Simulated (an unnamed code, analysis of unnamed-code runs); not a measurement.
# V_F (site 2) (+1) in a 24-atom cell of SrMgF4 (Cmc2_1)

How does the lattice of SrMgF4 (Cmc2_1) respond to V_F (site 2) at charge +1, and which states lie at the filling edge? The model is a cell of 24 host atoms with 1 F taken out.

Main program and level: unnamed code; plane-wave PAW DFT, PBEsol; relaxation and single points of a defect supercell at fixed charge in a uniform background.

## (1) Set-up

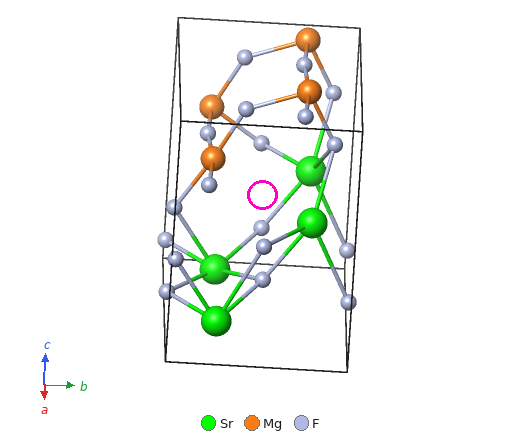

The starting structure, seen slightly off an axis (strontium green, magnesium orange, fluorine light blue). A ring marks the centre wherever it is empty. Some periodic images of atoms are drawn too.

The cell holds 23 atoms: 4 Sr, 4 Mg and 15 F. Its edges and angles: a = 7.859 Å, b = 5.605 Å, c = 7.503 Å, α = 90.0°, β = 105.2°, γ = 90.0°. It derives from SrMgF4 (space group Cmc2_1). Nearest the centre at fractional (0.419, 0.192, 0.677): Mg4 at 1.96 Å, Sr2 at 2.48 Å, Sr13 at 2.48 Å, F9 at 2.75 Å, F6 at 2.78 Å, F8 at 2.79 Å, F20 at 2.79 Å, F11 at 2.85 Å. The cell carries charge +1.

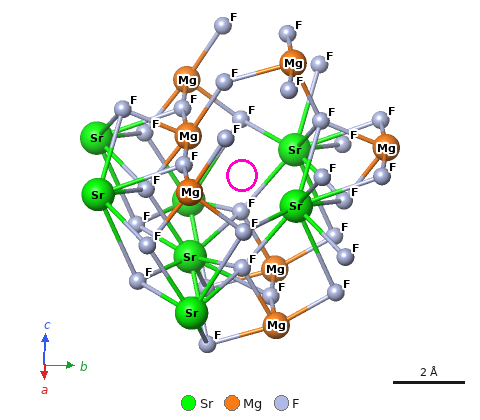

The atoms within 5 Å of the centre. A ring marks the centre wherever it is empty.

Coordinates:

```xyz
23
Lattice="7.8591 0.0000 0.0000 0.0000 0.0000 -5.6054 -1.9648 7.2410 0.0000" Properties=species:S:1:pos:R:3 pbc="T T T"
Sr    1.9648    2.3139   -5.3852
Sr    0.0000    4.9270   -2.5825
Mg    0.0000    1.2163   -2.2706
Mg    1.9648    6.0247   -5.0733
F     0.0000    2.3372   -3.8780
F     1.9648    6.7305   -3.1747
F     0.0000    0.5104   -0.3720
F     0.0000    2.9273   -1.1927
F     1.9648    4.3137   -3.9954
F     1.9648    1.2430   -2.1316
F     0.0000    5.9980   -4.9343
Sr    5.8943    2.3139   -5.3852
Sr    3.9295    4.9270   -2.5825
Mg    3.9295    1.2163   -2.2706
Mg    5.8943    6.0247   -5.0733
F     3.9295    2.3372   -3.8780
F     5.8943    4.9038   -1.0753
F     5.8943    6.7305   -3.1747
F     3.9295    0.5104   -0.3720
F     3.9295    2.9273   -1.1927
F     5.8943    4.3137   -3.9954
F     5.8943    1.2430   -2.1316
F     3.9295    5.9980   -4.9343
```

The host's dielectric constants go in as inputs: (2.24, 2.16, 2.21) for the electrons alone, (7.57, 17.43, 8.17) with the ions, from a response run on this crystal (DFPT, PBEsol) at that run's own cell.

The cell's shortest repeat is 5.6 Å.

## (2) Geometry, PBEsol

Each atom starts 0.08 Å or so off its site in a random direction. Forces are taken at the zone centre alone. The cell holds 1 electron fewer than the neutral one, with a uniform background that keeps it neutral on the whole.

qp1.relax_smeared/input.yaml

```yaml
crystal:
  lattice:
    - [3.92954106, 0.0, 0.0]
    - [0.0, 0.0, -5.60544369]
    - [-1.96477053, 7.24098905, 0.0]
  atoms:
    - { symbol: Sr, position: [0.6597808, 0.96071774, 0.3195616] }
    - { symbol: Sr, position: [0.3402192, 0.46071774, 0.6804384] }
    - { symbol: Mg, position: [0.08398642, 0.40507469, 0.16797285] }
    - { symbol: Mg, position: [0.91601358, 0.90507469, 0.83202715] }
    - { symbol: F, position: [0.16138358, 0.69183179, 0.32276715] }
    - { symbol: F, position: [0.83861642, 0.19183179, 0.67723285] }
    - { symbol: F, position: [0.9647531, 0.56635688, 0.9295062] }
    - { symbol: F, position: [0.0352469, 0.06635688, 0.0704938] }
    - { symbol: F, position: [0.20213453, 0.21277222, 0.40426906] }
    - { symbol: F, position: [0.79786547, 0.71277222, 0.59573094] }
    - { symbol: F, position: [0.58582825, 0.38026568, 0.1716565] }
    - { symbol: F, position: [0.41417175, 0.88026568, 0.8283435] }
  supercell: [2, 1, 1]
  defects: [{ vacancy: 5 }]
total_charge: 1
basis:
  ecutwfc: 420
  xc_grid: 2
hamiltonian:
  xc: pbesol
kpoints:
  mp_grid: { grid: [1, 1, 1] }
scf:
  occupations: { method: fermi_dirac, width: 0.01 }
  max_iter: 80
output:
  forces: true
  charged_corrections: { epsilon: [2.24, 2.16, 2.21], static_epsilon: [7.57, 17.43, 8.17] }
relax:
  f_tol: 0.01
  max_steps: 80
  random_displacement: { amplitude: 0.08, seed: 7 }
checkpoint:
  write: "../qp1.relax_smeared.run"
  compress: false
  write_wavefunctions: true
  write_every: 100000
```

The run is started by

```sh
> dft run input.yaml --threads 4 --pin off --max-ram 7536MiB --backend cpu --events-out ev --progress --plain --runs-dir out
```

Numbers of over 12 decimals in the logs are rounded to 6 here.

Log:

```text
[... repeated set-up lines and file paths are left out, and long positions are rounded to six places ...]
Engine: dft, x86_64-unknown-linux-gnu
Pseudopotentials: kind: paw
Pseudopotential: Sr, paw, valence charge 10, recommended cutoff 420 eV (normal), Sr.paw
Pseudopotential: Mg, paw, valence charge 10, recommended cutoff 420 eV (normal), Mg.paw
Pseudopotential: F, paw, valence charge 7, recommended cutoff 420 eV (normal), F.paw
Functional definition: PBEsol
  exchange = pbesol_x
  correlation = pbesol_c
Crystal: 23 atoms, lattice volume = 318.992 Å³
Basis set: ecut = 420 eV, 6245 PW (Γ), exchange–correlation on 108×80×108 points (8 copies of the dense FFT grid, shifted against one another)
Bands: 115, of which v1, the nominal top of the filled ones, is band 92 counted from 1 (91 counted from 0)
Symmetry: 1 space group operations
k-points: 1
Non-local potential: Sr, projectors of the file, l = 0: 3, l = 1: 2, l = 2: 2
Non-local potential: Mg, projectors of the file, l = 0: 3, l = 1: 2, l = 2: 1
Non-local potential: F, projectors of the file, l = 0: 2, l = 1: 2, l = 2: 1
PAW form: soft (Blöchl's): semilocal exchange-correlation on the pseudo side does not see the compensation charge
PAW frozen core: Sr, regenerated for the run's functional, and the local potential with it (the file was generated under x = pbe(κ = 0.804, μ = 0.219515), c = pbe(β = 0.066725))
PAW frozen core: Mg, regenerated for the run's functional, and the local potential with it (the file was generated under x = pbe(κ = 0.804, μ = 0.219515), c = pbe(β = 0.066725))
PAW frozen core: F, regenerated for the run's functional, and the local potential with it (the file was generated under x = pbe(κ = 0.804, μ = 0.219515), c = pbe(β = 0.066725))
PAW one-centre angular grid: Sr, 110 points (default); XC on 64 Gauss nodes
PAW one-centre angular grid: Mg, 110 points (default); XC on 64 Gauss nodes
PAW one-centre angular grid: F, 110 points (default); XC on 64 Gauss nodes
Initial density: superposition of atomic densities (neutral atoms scaled as one to the charged cell's electrons: chi_scale 0, normalization atom), corrected by the library's trained network
Initial wavefunctions: pseudopotential atomic-orbital guess
Functional: x = pbesol(κ = 0.804, μ = 0.123457), c = pbesol(β = 0.046)
SCF iter   1: F=—  HF=-33671.389077 eV  |F-HF|=—  |Δ(HF+E_count)|=         —  Δρ=1.21e-2  dr2=1.58e0  ethr=1.77e-3  ⟨swp⟩=8.0  Hψ=573  notcnv=0
preconditioner: auto → Resta (q_TF=auto, 2.489 Å⁻¹)  ε∞=3.2  [insulator: Δε(μ)=4.971 eV  Ē_g=16.962 eV  σ=0.010 eV  W_gap=1.00  n_scr=86 (ndim 8)  ℏωp=24.9 eV  f_vac=0.095  D(μ)=0.00/eV (n_scr^D=0)  ε∞_Penn≈3.2]
SCF iter   2: F=—  HF=-33671.020758 eV  |F-HF|=—  |Δ(HF+E_count)|=   3.68e-1  Δρ=7.08e-3  dr2=6.28e-1  ethr=8.60e-4  ⟨swp⟩=3.0  Hψ=139  notcnv=0  defer=18
SCF iter   3: F=—  HF=-33670.858362 eV  |F-HF|=—  |Δ(HF+E_count)|=   1.62e-1  Δρ=7.90e-3  dr2=1.61e-1  ethr=3.41e-4  ⟨swp⟩=4.0  Hψ=195  notcnv=0  defer=18
SCF iter   4: F=—  HF=-33670.829163 eV  |F-HF|=—  |Δ(HF+E_count)|=   2.92e-2  Δρ=1.30e-3  dr2=6.60e-3  ethr=8.74e-5  ⟨swp⟩=3.0  Hψ=184  notcnv=0  defer=18
SCF iter   5: F=—  HF=-33670.835230 eV  |F-HF|=—  |Δ(HF+E_count)|=   6.07e-3  Δρ=5.27e-4  dr2=6.31e-4  ethr=3.59e-6  ⟨swp⟩=4.0  Hψ=184  notcnv=0  defer=18
SCF iter   6: F=—  HF=-33670.835782 eV  |F-HF|=—  |Δ(HF+E_count)|=   5.52e-4  Δρ=3.32e-4  dr2=2.18e-4  ethr=3.43e-7  ⟨swp⟩=3.0  Hψ=176  notcnv=0  defer=18
SCF iter   7: F=—  HF=-33670.835839 eV  |F-HF|=—  |Δ(HF+E_count)|=   5.63e-5  Δρ=4.76e-5  dr2=1.00e-5  ethr=1.19e-7  ⟨swp⟩=2.0  Hψ=174  notcnv=0  defer=18
SCF iter   8: F=-33670.835870 eV  HF=-33670.835868 eV  |F-HF|=2.26e-6  |Δ(HF+E_count)|=   2.93e-5  Δρ=1.95e-5  dr2=1.27e-6  ethr=1.36e-9  ⟨swp⟩=5.0  Hψ=447  notcnv=0
SCF 1 converged in 8 iterations: F = -33670.835870 eV  dr2 = 1.27e-6
  greatest PAW one-centre occupation: 1.000 electrons in one spin orbital (limit 2), on the Mg atom at site 14 (counted from 0), in its partial waves of l = 0
relax step   1: F+E_penalty+E_count = -33670.83587014 eV  Δ(F+E_penalty+E_count) = +0.000e0 eV  max|allowed force component| = 2.336e0 eV/Å  Δτ_max = 0.0000 Å  (8 SCF iters, dr2 threshold 2.50e-6 eV, accepted)
[... the SCF cycles and remarks between the steps are left out from here to the last step ...]
relax step   2: F+E_penalty+E_count = -33672.15774313 eV  Δ(F+E_penalty+E_count) = -1.322e0 eV  max|allowed force component| = 1.262e0 eV/Å  Δτ_max = 0.1985 Å  (7 SCF iters, dr2 threshold 1.00e-4 eV, accepted)
relax step   3: F+E_penalty+E_count = -33672.76303881 eV  Δ(F+E_penalty+E_count) = -6.053e-1 eV  max|allowed force component| = 6.490e-1 eV/Å  Δτ_max = 0.2000 Å  (7 SCF iters, dr2 threshold 9.95e-5 eV, accepted)
relax step   4: F+E_penalty+E_count = -33672.92091758 eV  Δ(F+E_penalty+E_count) = -1.579e-1 eV  max|allowed force component| = 2.392e-1 eV/Å  Δτ_max = 0.2000 Å  (7 SCF iters, dr2 threshold 1.00e-4 eV, accepted)
relax step   5: F+E_penalty+E_count = -33672.95390934 eV  Δ(F+E_penalty+E_count) = -3.299e-2 eV  max|allowed force component| = 6.226e-2 eV/Å  Δτ_max = 0.0962 Å  (6 SCF iters, dr2 threshold 7.77e-6 eV, accepted)
relax step   6: F+E_penalty+E_count = -33672.95509008 eV  Δ(F+E_penalty+E_count) = -1.181e-3 eV  max|allowed force component| = 5.150e-2 eV/Å  Δτ_max = 0.0736 Å  (7 SCF iters, dr2 threshold 2.63e-7 eV, accepted)
relax step   7: F+E_penalty+E_count = -33672.95714089 eV  Δ(F+E_penalty+E_count) = -2.051e-3 eV  max|allowed force component| = 5.584e-3 eV/Å  Δτ_max = 0.0337 Å  (7 SCF iters, dr2 threshold 1.80e-7 eV, accepted)
relax step   8: F+E_penalty+E_count = -33672.95714091 eV  Δ(F+E_penalty+E_count) = -1.274e-8 eV  max|allowed force component| = 5.575e-3 eV/Å  Δτ_max = 0.0000 Å  (2 SCF iters, accepted)
SCF iter   1: F=—  HF=-33672.957232 eV  |F-HF|=—  |Δ(HF+E_count)|=         —  Δρ=5.56e-4  dr2=4.24e-4  ethr=3.61e-6  ⟨swp⟩=6.0  Hψ=307  notcnv=0  defer=18
SCF iter   2: F=—  HF=-33672.957153 eV  |F-HF|=—  |Δ(HF+E_count)|=   7.99e-5  Δρ=2.67e-4  dr2=9.73e-5  ethr=2.30e-7  ⟨swp⟩=2.0  Hψ=211  notcnv=0  defer=18
SCF iter   3: F=—  HF=-33672.957186 eV  |F-HF|=—  |Δ(HF+E_count)|=   3.32e-5  Δρ=4.76e-5  dr2=4.72e-6  ethr=5.29e-8  ⟨swp⟩=2.0  Hψ=176  notcnv=0  defer=18
SCF iter   4: F=—  HF=-33672.957186 eV  |F-HF|=—  |Δ(HF+E_count)|=   4.43e-7  Δρ=2.65e-5  dr2=1.36e-6  ethr=2.57e-9  ⟨swp⟩=2.0  Hψ=169  notcnv=0  defer=18
SCF iter   5: F=-33672.957186 eV  HF=-33672.957186 eV  |F-HF|=3.78e-8  |Δ(HF+E_count)|=   9.02e-8  Δρ=4.38e-6  dr2=5.86e-8  ethr=5.43e-11  ⟨swp⟩=4.0  Hψ=457  notcnv=0
SCF 9 converged in 5 iterations: F = -33672.957186 eV  dr2 = 5.86e-8
relax step   9: F+E_penalty+E_count = -33672.95718614 eV  Δ(F+E_penalty+E_count) = -4.524e-5 eV  max|allowed force component| = 8.594e-3 eV/Å  Δτ_max = 0.0105 Å  (5 SCF iters, accepted)
NSCF: frozen V_eff on 1 k-points
the band table was solved once a step of the walk had ended and its energy, with any forces and stress, was formed, with the checks that follow a solve (554 applications of the Hamiltonian). They found nothing against the state; [...]
SCF converged after 5 iterations
Free energy (F): -33672.957186 eV
Harris-Foulkes:  -33672.957186 eV  (|F-HF|=3.78e-8)
Internal energy: -33672.957186 eV  (E = F + TS)
E sigma→0 (E₀):  -33672.957186 eV
Fermi energy:    5.966493 eV
--- Per-component energies (eV) ---
  E_band       = -2173.127557
  E_kinetic    = 4388.383977
  E_local      = -18490.028207  (includes V_loc(G=0)·N_el)
  E_nonlocal   = 2301.184379
  E_hartree    = 6604.399186
  E_xc         = -1984.895551
  E_vxc        = -2321.413627  (∫ρ·V_xc dr)
  E_paw        = -14607.857278  (= ΣΔE_a)
  E_vpaw       = -1260.082871  (= ΣTr[D̂ρ^β])
  E_aug_tail   = 0.030484  (compensation charges beyond the density's cutoff)
  E_ewald      = -11885.583654
  E_core_change = 1.409478  (= ΣΔE_core)
  E_smearing   = -0.000000  (= −TS)
  E_closure    = 0.000000  (closes the sum)
  E_deformation_potential = 14.055345  (in the stress; not in F)
  Σ components = -33672.957186   (vs F -33672.957186, Δ=0.00e0)
--- Forces (eV/Å), atoms counted from 1 ---
  atom   1  Sr     0.00412641    -0.00506245     0.00539567
  atom   2  Sr    -0.00412979     0.00555131    -0.00762795
  atom   3  Mg    -0.00007754    -0.00416057    -0.00387410
  atom   4  Mg    -0.00423580     0.00369558     0.00218148
  atom   5  F     -0.00027239     0.00068093     0.00363425
  atom   6  F      0.00431733    -0.00416607     0.00066021
  atom   7  F     -0.00131378    -0.00065066    -0.00336554
  atom   8  F      0.00041901    -0.00189273     0.00115338
  atom   9  F      0.00278198     0.00289333     0.00068963
  atom  10  F     -0.00132710     0.00110818     0.00058277
  atom  11  F      0.00043547    -0.00218467     0.00046361
  atom  12  Sr    -0.00369061     0.00080104     0.00735576
  atom  13  Sr     0.00859017    -0.00095018    -0.00664395
  atom  14  Mg    -0.00182362     0.00058684    -0.00115632
  atom  15  Mg     0.00448964    -0.00000746     0.00573799
  atom  16  F      0.00141017     0.00234819     0.00048777
  atom  17  F     -0.00394634    -0.00263335    -0.00031818
  atom  18  F     -0.00460044     0.00134923     0.00207737
  atom  19  F      0.00251067    -0.00025441    -0.00205466
  atom  20  F      0.00326086     0.00512642    -0.00304760
  atom  21  F     -0.00550319    -0.00138408     0.00088591
  atom  22  F     -0.00094822    -0.00006402    -0.00223681
  atom  23  F     -0.00054955    -0.00060467    -0.00075948
  max |Σ_I F_I| component: 2.21e-4 eV/Å
--- Charged-cell corrections in eV (Makov–Payne, q = +1.000 e, ε = [7.570, 17.430, 8.170]) ---
  F (periodic)     = -33672.957186  (uncorrected; the corrections below are reported, never added to it)
  E_corr1          = +0.280866  (monopole, q²α_M/2ε̄L, of the cell on which ε is isotropic)
  F Makov-Payne    = -33672.676320  (F + E_corr1; no measured alignment; for a localised charge, not one spread in a band: unchecked)
  no potential alignment in this run, which stands beside a crystal: run the host's input off dft write-host-input, and read the two finished runs by dft place-levels (neither reads a slab, a wire or a sheet, whose cell leaves a vacuum)
--- Band table (eV) ---
  k-point 0: bands = ["-67.8890", "-67.3440", "-67.3074", "-67.1754", [... 107 left out ...] "14.2328", "14.4150", "14.5007", "14.6926"]
--- Relaxed structure (9 steps of the walk, 9 accepted, 0 SCFs on fresh bases) ---
  F+E_penalty+E_count = -33672.95718614 eV   max|allowed force component| = 8.594e-3 eV/Å
  atoms:
    - { symbol: Sr, position: [0.320465, 0.938905, 0.291194] }
    - { symbol: Sr, position: [0.156009, 0.487918, 0.666838] }
    - { symbol: Mg, position: [0.041591, 0.408286, 0.162918] }
    - { symbol: Mg, position: [0.467358, 0.861416, 0.857228] }
    - { symbol: F, position: [0.075187, 0.685490, 0.325235] }
    - { symbol: F, position: [0.489849, 0.513794, 0.900400] }
    - { symbol: F, position: [0.017267, 0.066929, 0.081671] }
    - { symbol: F, position: [0.138205, 0.217217, 0.417297] }
    - { symbol: F, position: [0.396379, 0.751093, 0.598530] }
    - { symbol: F, position: [0.285552, 0.399665, 0.137445] }
    - { symbol: F, position: [0.217536, 0.878823, 0.851730] }
    - { symbol: Sr, position: [0.835326, 0.972366, 0.325958] }
    - { symbol: Sr, position: [0.678747, 0.488579, 0.658146] }
    - { symbol: Mg, position: [0.540626, 0.392421, 0.163495] }
    - { symbol: Mg, position: [0.956722, 0.922073, 0.839213] }
    - { symbol: F, position: [0.585292, 0.682410, 0.313336] }
    - { symbol: F, position: [0.924177, 0.205019, 0.677781] }
    - { symbol: F, position: [0.964220, 0.577889, 0.924001] }
    - { symbol: F, position: [0.522144, 0.052672, 0.076080] }
    - { symbol: F, position: [0.575047, 0.210765, 0.411632] }
    - { symbol: F, position: [0.902275, 0.739408, 0.598161] }
    - { symbol: F, position: [0.796180, 0.370036, 0.185785] }
    - { symbol: F, position: [0.699959, 0.906201, 0.824398] }
```

The job ended after 9.9 s (4 threads of Intel Xeon Platinum 8259CL at 2.50GHz (Skylake/Cascade Lake), shared host; peak memory 0.6 GiB).

Relaxation path:

```csv
step,energy less that of the first step (eV),largest force component (eV/Å)
1,0.0000,2.3362
2,-1.3219,1.2616
3,-1.9272,0.6490
4,-2.0850,0.2392
5,-2.1180,0.0623
6,-2.1192,0.0515
7,-2.1213,0.0056
8,-2.1213,0.0056
9,-2.1213,0.0086
```

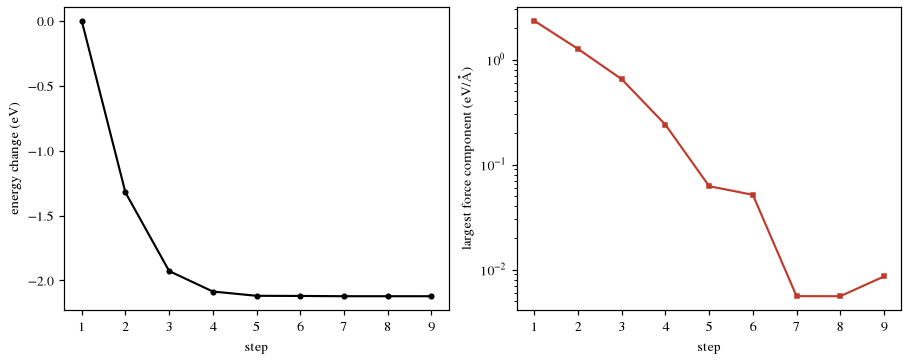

Energy and largest force along the relaxation.

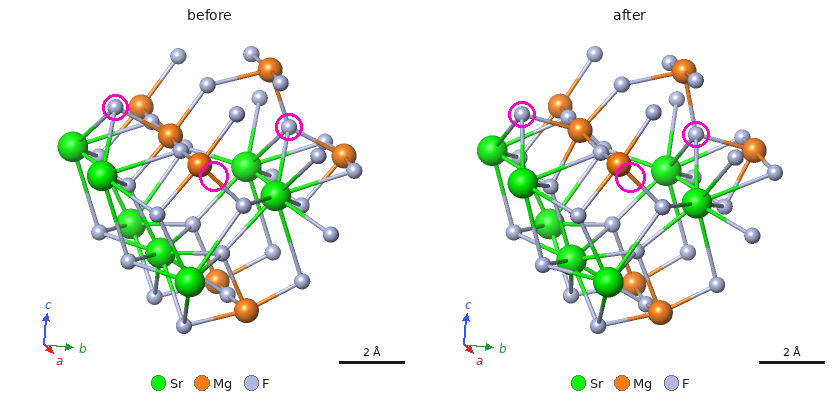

Before and after: the atoms that start within 5 Å of the centre. F6, which moves most, is ringed if it is among them. A ring with no atom in it marks the empty centre.

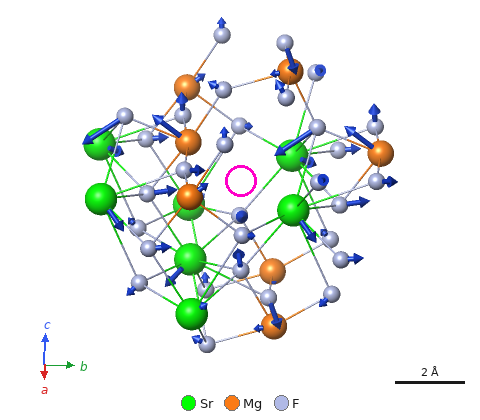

Displacements in the relaxation from the typed sites near the centre, exaggerated, the mean shift taken out; the longest in the cell stands for 0.38 Å. A ring marks the centre wherever it is empty.

The atoms that moved most (Å, from the sites as typed, ahead of the random displacement, the mean shift of all atoms taken out):

```csv
atom,dx,dy,dz,length
F6,0.111,-0.200,0.308,0.383
Mg4,0.019,0.193,0.258,0.323
F8,0.261,0.105,-0.012,0.282
F10,0.005,-0.237,-0.096,0.256
Sr1,-0.023,-0.195,0.135,0.238
F20,-0.224,0.064,0.024,0.234
Sr13,0.107,-0.151,-0.143,0.234
F9,-0.030,0.031,-0.202,0.206
```

The relaxed structure:

```xyz
23
Lattice="7.8591 0.0000 0.0000 0.0000 0.0000 -5.6054 -1.9648 7.2410 0.0000" Properties=species:S:1:pos:R:3 pbc="T T T"
Sr    1.9464    2.1085   -5.2630
Sr   -0.0841    4.8286   -2.7350
Mg    0.0068    1.1797   -2.2886
Mg    1.9887    6.2072   -4.8286
F    -0.0481    2.3550   -3.8425
F     2.0807    6.5198   -2.8800
F    -0.0248    0.5914   -0.3752
F     0.2663    3.0216   -1.2176
F     1.9392    4.3340   -4.2102
F     1.9741    0.9952   -2.2403
F     0.0362    6.1674   -4.9262
Sr    5.9245    2.3603   -5.4505
Sr    4.0412    4.7656   -2.7387
Mg    3.9276    1.1839   -2.1997
Mg    5.8701    6.0767   -5.1686
F     3.9842    2.2689   -3.8252
F     5.9315    4.9078   -1.1492
F     5.7624    6.6907   -3.2393
F     3.9541    0.5509   -0.2952
F     3.7106    2.9806   -1.1814
F     5.9158    4.3313   -4.1447
F     5.8922    1.3453   -2.0742
F     3.8813    5.9695   -5.0797
```

The largest force component ends at 0.0086 eV/Å, within the tolerance of 0.01 eV/Å. The energy fell by 2.12 eV, counted from the randomly displaced start.

The atoms nearest to the centre after the run:

```csv
atom,distance (Å)
Mg4,2.265
F6,2.425
F9,2.536
F8,2.539
F20,2.600
Sr2,2.638
Sr13,2.664
F23,2.715
```

(Part 1 of 2 ends here.)

[Logs are printed without paths, hosts, clocks, repeated set-up lines and the standing remarks that a program may print on its own settings, such as how far it seeks lower states.]

[Hosts, paths, dates, database ids (printed as entryN), source tags and the programs' standing remarks are cut or masked in the printed files.]

[A defect's name tells the site on which it was built; relaxed atoms can leave that site.]

[For some hosts the program warned that the k-mesh of the response run may be too coarse for force constants and the static dielectric constant; such warnings are not shown here.]
